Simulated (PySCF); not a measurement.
# N2H4 (hydrazine) at 6 levels

Wanted: a comparison of 6 runs (B2PLYP/STO-3G, PBE/STO-3G, BCCD(T)/STO-3G, CCSDT/STO-3G, NEVPT2(2,2)/STO-3G, CISD/STO-3G) of N2H4 (hydrazine). 

The calculation is run with PySCF 2.14.0.

2 further runs of the same task are left out: 2 set aside as unsound or not needed.

### 1 Starting point

N2H4 has 6 atoms, charge 0, and is taken as a singlet. SMILES: `NN`. One bond was lengthened or shortened from a relaxed shape.

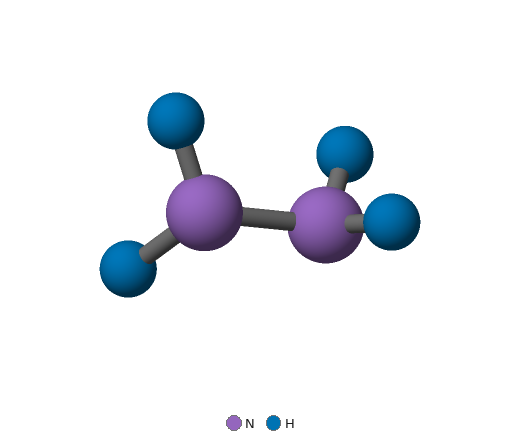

Viewed from a chosen angle; nitrogen purple, hydrogen blue.

### 2 A single-point energy at B2PLYP/STO-3G (run 1)

Input file job.py:

```python
from pyscf import gto, dft, mp

mol = gto.M(
    atom='''
N   -0.249838  -0.571624   0.299601
N    0.332562   0.713876   0.193601
H   -1.190938  -0.607524  -0.076799
H    0.438700  -1.352200  -0.322700
H   -0.010838   1.234776  -0.605999
H    0.106762   1.232976   1.030801
''',
    verbose=4,
    max_memory=1860,
    basis='sto-3g',
)

mf = dft.RKS(mol, xc='0.53*HF + 0.47*B88, 0.73*LYP')
mf.conv_tol = 1e-10
mf.grids.level = 5
mf.kernel()
if not mf.converged:
    mf = mf.newton().run(mf.mo_coeff, mf.mo_occ)

pt = mp.MP2(mf, frozen=2).run()
energy = mf.e_tot + 0.27 * pt.e_corr
print('PT2 part  %.8f' % (0.27 * pt.e_corr))
print('E(%s) = %.9f' % ('B2PLYP', energy))
```

Command:

```bash
OMP_NUM_THREADS=1 python job.py
```

Output:

```text
PySCF version 2.14.0

[INPUT] num. atoms = 6
[INPUT] num. electrons = 18
[INPUT] charge = 0
[INPUT] spin (= nelec alpha-beta = 2S) = 0
[INPUT] symmetry False subgroup None
[INPUT] Mole.unit = angstrom
[INPUT] Symbol           X                Y                Z      unit          X                Y                Z       unit  Magmom
[INPUT]  1 N     -0.249838000000  -0.571624000000   0.299601000000 AA   -0.472125395509  -1.080212806228   0.566163836646 Bohr   0.0
[INPUT]  2 N      0.332562000000   0.713876000000   0.193601000000 AA    0.628451099438   1.349030126900   0.365852867442 Bohr   0.0
[INPUT]  3 H     -1.190938000000  -0.607524000000  -0.076799000000 AA   -2.250546651337  -1.148053974100  -0.145129076640 Bohr   0.0
[INPUT]  4 H      0.438700000000  -1.352200000000  -0.322700000000 AA    0.829022850847  -2.555287665637  -0.609814620397 Bohr   0.0
[INPUT]  5 H     -0.010838000000   1.234776000000  -0.605999000000 AA   -0.020480851738   2.333388465186  -1.145172141760 Bohr   0.0
[INPUT]  6 H      0.106762000000   1.232976000000   1.030801000000 AA    0.201750940511   2.329986958162   1.947931578928 Bohr   0.0

nuclear repulsion = 41.0371907453428
number of shells = 10
number of NR pGTOs = 42
number of NR cGTOs = 14
basis = sto-3g
ecp = {}

******** <class 'pyscf.dft.rks.RKS'> ********
method = RKS
initial guess = minao
damping factor = 0
level_shift factor = 0
DIIS = <class 'pyscf.scf.diis.CDIIS'>
diis_start_cycle = 1
diis_space = 8
diis_damp = 0
SCF conv_tol = 1e-10
SCF conv_tol_grad = None
SCF max_cycles = 50
direct_scf = True
direct_scf_tol = 1e-13
XC library pyscf.dft.libxc version 7.0.0
    S. Lehtola, C. Steigemann, M. J.T. Oliveira, and M. A.L. Marques.,  SoftwareX 7, 1–5 (2018)
XC functionals = 0.53*HF + 0.47*B88, 0.73*LYP
    A. D. Becke.,  Phys. Rev. A 38, 3098 (1988)
    C. Lee, W. Yang, and R. G. Parr.,  Phys. Rev. B 37, 785 (1988)
    B. Miehlich, A. Savin, H. Stoll, and H. Preuss.,  Chem. Phys. Lett. 157, 200 (1989)
radial grids:
    Treutler-Ahlrichs [JCP 102, 346 (1995); DOI:10.1063/1.469408] (M4) radial grids

becke partition: Becke, JCP 88, 2547 (1988); DOI:10.1063/1.454033
pruning grids: <function nwchem_prune>
grids dens level: 5
symmetrized grids: False
atomic radii adjust function: <function treutler_atomic_radii_adjust>
small_rho_cutoff = 0
Set gradient conv threshold to 1e-05
Initial guess from minao.
tot grids = 178392
init E= -110.184708202856
  HOMO = -0.220581486403698  LUMO = 0.247430093278707  gap/eV = 12.73524
cycle= 1 E= -110.113728803393  delta_E= 0.071  |g|= 0.259  |ddm|=  2.9
  HOMO = -0.158037017240612  LUMO = 0.375966937883887  gap/eV = 14.53099
cycle= 2 E= -110.135451236947  delta_E= -0.0217  |g|= 0.108  |ddm|= 0.539
  HOMO = -0.219400238704397  LUMO = 0.349407779271421  gap/eV = 15.47805
cycle= 3 E= -110.139610978646  delta_E= -0.00416  |g|= 0.0111  |ddm|= 0.17
  HOMO = -0.217978083669036  LUMO = 0.351545166603661  gap/eV = 15.49752
cycle= 4 E= -110.139688354502  delta_E= -7.74e-05  |g|= 0.00396  |ddm|= 0.0353
  HOMO = -0.218814842196663  LUMO = 0.35123095670259  gap/eV = 15.51174
cycle= 5 E= -110.139695279661  delta_E= -6.93e-06  |g|= 0.000889  |ddm|= 0.00899
  HOMO = -0.218767019364475  LUMO = 0.351419000986077  gap/eV = 15.51555
cycle= 6 E= -110.139695770435  delta_E= -4.91e-07  |g|= 7.31e-05  |ddm|= 0.00311
  HOMO = -0.218761002452693  LUMO = 0.351400797778266  gap/eV = 15.51489
cycle= 7 E= -110.139695775058  delta_E= -4.62e-09  |g|= 1.01e-05  |ddm|= 0.000297
  HOMO = -0.218761472198795  LUMO = 0.351401189401179  gap/eV = 15.51492
cycle= 8 E= -110.139695775157  delta_E= -9.95e-11  |g|= 7.43e-07  |ddm|= 4.41e-05
  HOMO = -0.218761519031831  LUMO = 0.351400874776675  gap/eV = 15.51491
Extra cycle  E= -110.139695775158  delta_E= -3.41e-13  |g|= 2.16e-07  |ddm|= 2.03e-06
converged SCF energy = -110.139695775158

******** <class 'pyscf.mp.mp2.RMP2'> ********
nocc = 7, nmo = 12
frozen orbitals 2
E(RMP2) = -110.260229613422  E_corr = -0.120533838264648
E(SCS-RMP2) = -110.274357157758  E_corr = -0.134661382600503
E_corr(same-spin) = -0.011514488442778
E_corr(oppo-spin) = -0.10901934982187
PT2 part  -0.03254414
E(B2PLYP) = -110.172239911
```

Wall time 2.2 s (1 thread of Arm Neoverse V1, shared host); peak memory 0.18 GiB.

### 3 The energy at PBE/STO-3G (run 2)

Input file job.py:

```python
from pyscf import gto, dft

mol = gto.M(
    atom='''
N       -0.249838      -0.571624       0.299601
N        0.332562       0.713876       0.193601
H       -1.190938      -0.607524      -0.076799
H        0.438700      -1.352200      -0.322700
H       -0.010838       1.234776      -0.605999
H        0.106762       1.232976       1.030801
''',
    spin=0,
    basis='sto-3g',
    verbose=4,
    max_memory=1860,
)

ks = dft.RKS(mol)
ks.xc = 'pbe'
ks.conv_tol = 1e-10
ks.grids.level = 5
ks.kernel()
if not ks.converged:
    ks = ks.newton().run(ks.mo_coeff, ks.mo_occ)

etot = ks.e_tot
print('Final energy', etot)
```

Command:

```bash
OMP_NUM_THREADS=1 python job.py
```

Output:

```text
PySCF version 2.14.0

[INPUT] num. atoms = 6
[INPUT] num. electrons = 18
[INPUT] charge = 0
[INPUT] spin (= nelec alpha-beta = 2S) = 0
[INPUT] symmetry False subgroup None
[INPUT] Mole.unit = angstrom
[INPUT] Symbol           X                Y                Z      unit          X                Y                Z       unit  Magmom
[INPUT]  1 N     -0.249838000000  -0.571624000000   0.299601000000 AA   -0.472125395509  -1.080212806228   0.566163836646 Bohr   0.0
[INPUT]  2 N      0.332562000000   0.713876000000   0.193601000000 AA    0.628451099438   1.349030126900   0.365852867442 Bohr   0.0
[INPUT]  3 H     -1.190938000000  -0.607524000000  -0.076799000000 AA   -2.250546651337  -1.148053974100  -0.145129076640 Bohr   0.0
[INPUT]  4 H      0.438700000000  -1.352200000000  -0.322700000000 AA    0.829022850847  -2.555287665637  -0.609814620397 Bohr   0.0
[INPUT]  5 H     -0.010838000000   1.234776000000  -0.605999000000 AA   -0.020480851738   2.333388465186  -1.145172141760 Bohr   0.0
[INPUT]  6 H      0.106762000000   1.232976000000   1.030801000000 AA    0.201750940511   2.329986958162   1.947931578928 Bohr   0.0

nuclear repulsion = 41.0371907453428
number of shells = 10
number of NR pGTOs = 42
number of NR cGTOs = 14
basis = sto-3g
ecp = {}

******** <class 'pyscf.dft.rks.RKS'> ********
method = RKS
initial guess = minao
damping factor = 0
level_shift factor = 0
DIIS = <class 'pyscf.scf.diis.CDIIS'>
diis_start_cycle = 1
diis_space = 8
diis_damp = 0
SCF conv_tol = 1e-10
SCF conv_tol_grad = None
SCF max_cycles = 50
direct_scf = True
direct_scf_tol = 1e-13
XC library pyscf.dft.libxc version 7.0.0
    S. Lehtola, C. Steigemann, M. J.T. Oliveira, and M. A.L. Marques.,  SoftwareX 7, 1–5 (2018)
XC functionals = pbe
    J. P. Perdew, K. Burke, and M. Ernzerhof.,  Phys. Rev. Lett. 77, 3865 (1996)
    J. P. Perdew, K. Burke, and M. Ernzerhof.,  Phys. Rev. Lett. 78, 1396 (1997)
    J. P. Perdew, K. Burke, and M. Ernzerhof.,  Phys. Rev. Lett. 77, 3865 (1996)
    J. P. Perdew, K. Burke, and M. Ernzerhof.,  Phys. Rev. Lett. 78, 1396 (1997)
radial grids:
    Treutler-Ahlrichs [JCP 102, 346 (1995); DOI:10.1063/1.469408] (M4) radial grids

becke partition: Becke, JCP 88, 2547 (1988); DOI:10.1063/1.454033
pruning grids: <function nwchem_prune>
grids dens level: 5
symmetrized grids: False
atomic radii adjust function: <function treutler_atomic_radii_adjust>
small_rho_cutoff = 0
Set gradient conv threshold to 1e-05
[... 1 set-up line as earlier in the session ...]
tot grids = 178392
init E= -110.322625007929
  HOMO = -0.226348275751105  LUMO = 0.161271855384135  gap/eV = 10.54768
cycle= 1 E= -110.172985946724  delta_E= 0.15  |g|= 0.338  |ddm|=  2.9
  HOMO = 0.00372652135409446  LUMO = 0.251106162807074  gap/eV = 6.73154
cycle= 2 E= -110.170394513746  delta_E= 0.00259  |g|= 0.36  |ddm|= 1.04
  HOMO = -0.0777660920372298  LUMO = 0.215825397294856  gap/eV = 7.98903
cycle= 3 E= -110.214988479115  delta_E= -0.0446  |g|= 0.0292  |ddm|= 0.555
  HOMO = -0.074211447033284  LUMO = 0.215626189312956  gap/eV = 7.88688
cycle= 4 E= -110.215287531757  delta_E= -0.000299  |g|= 0.0125  |ddm|= 0.0641
  HOMO = -0.0762035723263221  LUMO = 0.214830823045829  gap/eV = 7.91945
cycle= 5 E= -110.21533361846  delta_E= -4.61e-05  |g|= 0.000996  |ddm|= 0.0164
  HOMO = -0.0761475786130754  LUMO = 0.215112194727128  gap/eV = 7.92558
cycle= 6 E= -110.21533411663  delta_E= -4.98e-07  |g|= 0.000135  |ddm|= 0.00265
  HOMO = -0.0761619234582002  LUMO = 0.215039131015941  gap/eV = 7.92398
cycle= 7 E= -110.215334127486  delta_E= -1.09e-08  |g|= 9.98e-06  |ddm|= 0.000365
  HOMO = -0.0761617528311053  LUMO = 0.215038566997382  gap/eV = 7.92396
cycle= 8 E= -110.215334127538  delta_E= -5.19e-11  |g|= 7.63e-07  |ddm|= 2.67e-05
  HOMO = -0.076161953858076  LUMO = 0.215038501387577  gap/eV = 7.92397
Extra cycle  E= -110.215334127538  delta_E= -8.53e-14  |g|= 6.62e-07  |ddm|= 2.71e-06
converged SCF energy = -110.215334127538
Final energy -110.21533412753763
```

It took 2.1 s on 1 thread of Arm Neoverse V1, shared host; peak memory 0.18 GiB.

Runs 3 to 5 aren't shown in full; the table further down has their settings and results.

### 4 The energy at CISD/STO-3G (run 6)

Input file geometry.xyz:

```xyz
6

N     -0.249838    -0.571624     0.299601
N      0.332562     0.713876     0.193601
H     -1.190938    -0.607524    -0.076799
H      0.438700    -1.352200    -0.322700
H     -0.010838     1.234776    -0.605999
H      0.106762     1.232976     1.030801
```

Input file calc.py:

```python
from pyscf import gto, scf, ci

mol = gto.M(
    atom='geometry.xyz',
    spin=0,
    verbose=3,
    basis='sto-3g',
    max_memory=1860,
    charge=0,
)

mf = scf.RHF(mol)
mf.conv_tol = 1e-10
mf.kernel()
if not mf.converged:
    mf = mf.newton().run(mf.mo_coeff, mf.mo_occ)

cisd = ci.CISD(mf, frozen=2)
cisd.kernel()
energy = cisd.e_tot
print('E = %.10f Eh' % energy)
```

Command:

```bash
OMP_NUM_THREADS=1 python calc.py
```

Output:

```text
converged SCF energy = -109.718971185496
E(RCISD) = -109.8420152074075  E_corr = -0.123044021911404
E = -109.8420152074 Eh
```

It took 0.66 s on 1 thread of Arm Neoverse V1, shared host; peak memory 0.1 GiB.

### 5 All runs side by side

```csv
run,level,frozen core orbitals,integration grid,energy (Eh),dipole moment (D) of the reference,HOMO energy (eV),LUMO energy (eV),wall time
1,B2PLYP/STO-3G,2,5,-110.172240,2.12,-5.95,9.56,2.2 s
2,PBE/STO-3G,–,5,-110.215334,2.13,-2.07,5.85,2.1 s
3,BCCD(T)/STO-3G,2,–,-109.849217,–,–,–,0.99 s
4,CCSDT/STO-3G,2,–,-109.849481,2.11,-8.92,13.34,0.97 s
5,"NEVPT2(2,2)/STO-3G",–,–,-109.823540,2.11,-8.92,13.34,0.95 s
6,CISD/STO-3G,2,–,-109.842015,2.11,-8.92,13.34,0.66 s
```

### 6 Summary of results

```
                                          quantity          value
                               run 6: total energy  -109.84202 Eh
       run 6: dipole moment (Hartree–Fock density)         2.11 D
        run 6: HOMO energy (Hartree–Fock orbitals)       -8.92 eV
        run 6: LUMO energy (Hartree–Fock orbitals)       13.34 eV
      run 6: HOMO–LUMO gap (Hartree–Fock orbitals)       22.25 eV
run 6: correlation energy (2 core orbitals frozen)     -123.0 mEh
```

Totals of different functionals can't be ranked against each other. In runs 1, 2, 3, 4, 5, 6 the basis is minimal, so the values are rough. All runs together took 7.9 s, the longest 2.2 s.
